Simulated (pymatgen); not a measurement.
# Replacing Sc by Al in Sc₁₁Ru₄: what the powder lines tell

Sc₁₁Ru₄ in the cubic space group Fm3̄m; a = 13.358 Å (computed by DFT). Kinematic patterns for Mo Kα radiation (0.7107 Å), with 10 %, 30 % and 40 % of the Sc atoms replaced at random by Al. Each pattern is scaled to its strongest line.

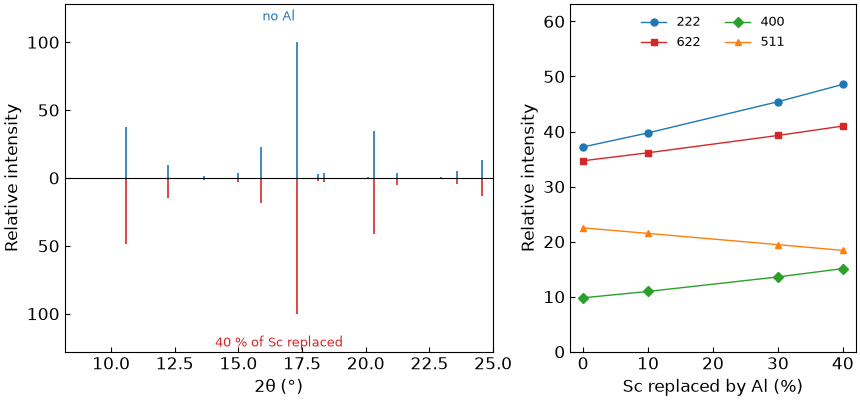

(222) at 10.57° changes most, from 37 % of the strongest line to 49 %. Al has 13 electrons, Sc 21, so the site scatters X-rays less strongly, and lines in which it adds to or cancels the other atoms grow or fade. The cell was kept fixed, so the lines stay where they are; in a real solid solution the lattice constants would change too and shift them. The structure is taken as given: this run doesn't tell whether it is the form that the compound takes at room conditions.

Measured cost of the runs behind these results (pymatgen, X-ray powder pattern, Sc11Ru4): 4 runs, 1.4 to 1.7 s each, on 1 thread of Intel Xeon 6975P-C (Granite Rapids), shared host.
